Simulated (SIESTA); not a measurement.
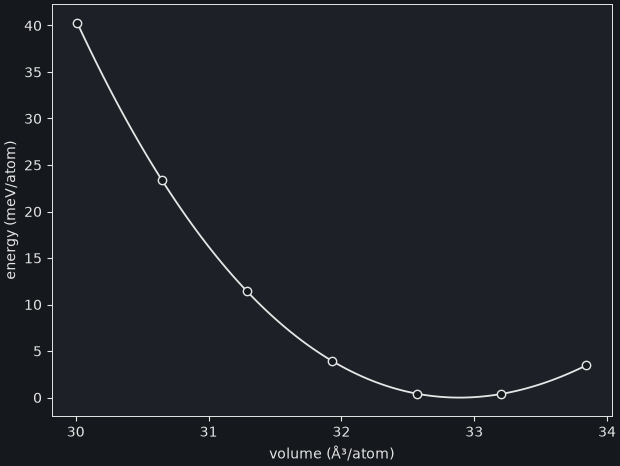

The figure shows the energy against volume for TlBi₂, space group P6/mmm (No. 191).

Structure:
```
Bi Tl
1.0
     5.70866    0.00000    0.00000
    -2.85433    4.94385    0.00000
     0.00000    0.00000    3.39376
Bi Tl
2 1
Cartesian
  0.0000 3.2959 1.6969
  2.8543 1.6479 1.6969
  0.0000 0.0000 0.0000
```

Method: DFT in numerical atomic orbitals with pseudopotentials, no spin polarisation; energies at scaled volumes of the given cell, shape and fractions fixed, counted from the fit's minimum, third-order Birch-Murnaghan fit (SIESTA 5.4.2). Level: PBE.

```csv
setting,value
k mesh,6×6×8
occupations,Fermi–Dirac
smearing width,0.05 eV
potentials,"SG15 1.2, converted to PSML or PseudoDojo by element"
program settings,"basis DZP, mesh cutoff 500 Ry"
```

Question: What equilibrium volume and bulk modulus follow from the curve?

Answer: A third-order Birch–Murnaghan fit gives V0 = 32.89 Å³/atom, B0 = 42.5 GPa and B′ = 5.2.

Keep in mind: spin-orbit coupling left out, heavy elements; shape and atomic fractions are frozen while scaling, which makes layered, chain and framework solids too stiff.

The computed values:

| volume (Å³/atom) | energy (meV/atom) |
| --- | --- |
| 30.01 | 40.25 |
| 30.65 | 23.36 |
| 31.29 | 11.43 |
| 31.93 | 3.96 |
| 32.57 | 0.43 |
| 33.20 | 0.40 |
| 33.84 | 3.45 |

Run time: the PBE equation of state behind this (3 atoms in its input) took 8.9 min on one thread of Intel Xeon Platinum 8259CL (Skylake/Cascade Lake). The host was shared, so the time is rough.
